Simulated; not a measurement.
## Single-point calculation of AlHTeF

The run: single-point calculation of AlHTeF, multiplicity 2, SMILES [F][AlH][Te]. Method and program: UKS B3LYP-D4/def2-TZVPP.

The geometry is a minimum found at another level. The geometry comes from this level: PBE0-D4/def2-TZVP.

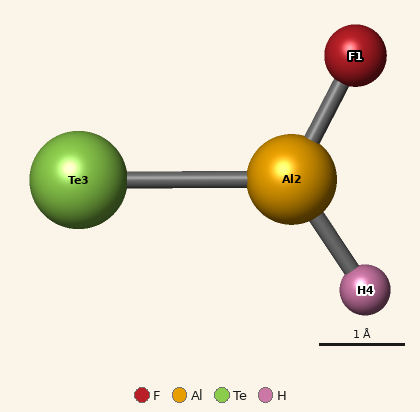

**Figure 1.** The input geometry (ball-and-stick view, seen on its broad side; atoms are numbered from 1 in the order of the input). Sticks mark near contacts.

Results in brief

```csv
quantity,value
outcome,converged
total energy,−16630.5000 eV
mean-field energy,−16630.3719 eV
dispersion energy,−0.1281 eV
⟨S²⟩,0.753
SCF solution under orbital rotations,stable
hardware,"2 threads of Intel Xeon @ 2.50GHz, 11 GiB of memory available, shared host"
wall time,10 s (CPU time 19 s)
peak memory,0.36 GiB
```

Input
```yaml
crystal:
  periodic: [false, false, false]
  atoms:
    - {symbol: F, position_ang: [-1.325789, -0.182629, 1.095797]}
    - {symbol: Al, position_ang: [-0.191313, 0.101295, -0.066001]}
    - {symbol: Te, position_ang: [2.095389, -0.869818, 0.301986]}
    - {symbol: H, position_ang: [-0.578286, 0.951162, -1.331782]}
basis:
  gaussian: {orbitals: def2-TZVPP}
magnetization: {spin_polarized: true, initial_magnetization: 1}
hamiltonian: {xc: {name: B3LYP}, dispersion: d4}
```

Command:
```bash
dft run in.yaml --threads 2 --pin off --events-out ev --progress --plain --max-ram 4352MiB
```

The program's output
```
Functional definition: B3LYP
  name "B3LYP"
  cite "Stephens, Devlin, Chabalowski & Frisch, J. Phys. Chem. 98, 11623 (1994) doi:10.1021/j100096a001"
  cite "Becke, Phys. Rev. A 38, 3098 (1988) doi:10.1103/PhysRevA.38.3098"
  cite "Lee, Yang & Parr, Phys. Rev. B 37, 785 (1988) doi:10.1103/PhysRevB.37.785"
  cite "Vosko, Wilk & Nusair, Can. J. Phys. 58, 1200 (1980) doi:10.1139/p80-159"
  parameter a0 = 0.2
  parameter ax = 0.72
  parameter ac = 0.81
  exchange = (1 - a0 - ax)*slater_x + ax*b88_x + a0*exact_x
  correlation = (1 - ac)*vwn_rpa_c + ac*lyp_c
931 factors; their error is unknown
mean field evaluation 1: about -16627.7256 eV, gradient 2.9e1 eV
mean field evaluation 2: about -16619.2504 eV, gradient 6.1e1 eV
mean field evaluation 4: about -16630.2542 eV, gradient 1.4e0 eV
mean field evaluation 8: about -16630.2613 eV, gradient 3.8e-2 eV
mean field evaluation 16: about -16630.3717 eV, gradient 1.0e-3 eV
mean field evaluation 32: about -16629.9617 eV, gradient 5.2e0 eV
mean field -16630.37168002 eV, -611.1548867700 hartree, gradient 9.4e-6 eV, S^2 0.752899; 3 other end points of the search recorded, 0 dependent functions left out
reference -16630.37189833 eV, -611.1548947929 hartree; 24, 23 occupied and 113, 114 virtual orbitals, 931 factors
Total energy: -16630.49998500 eV, -611.1596018911 hartree
```
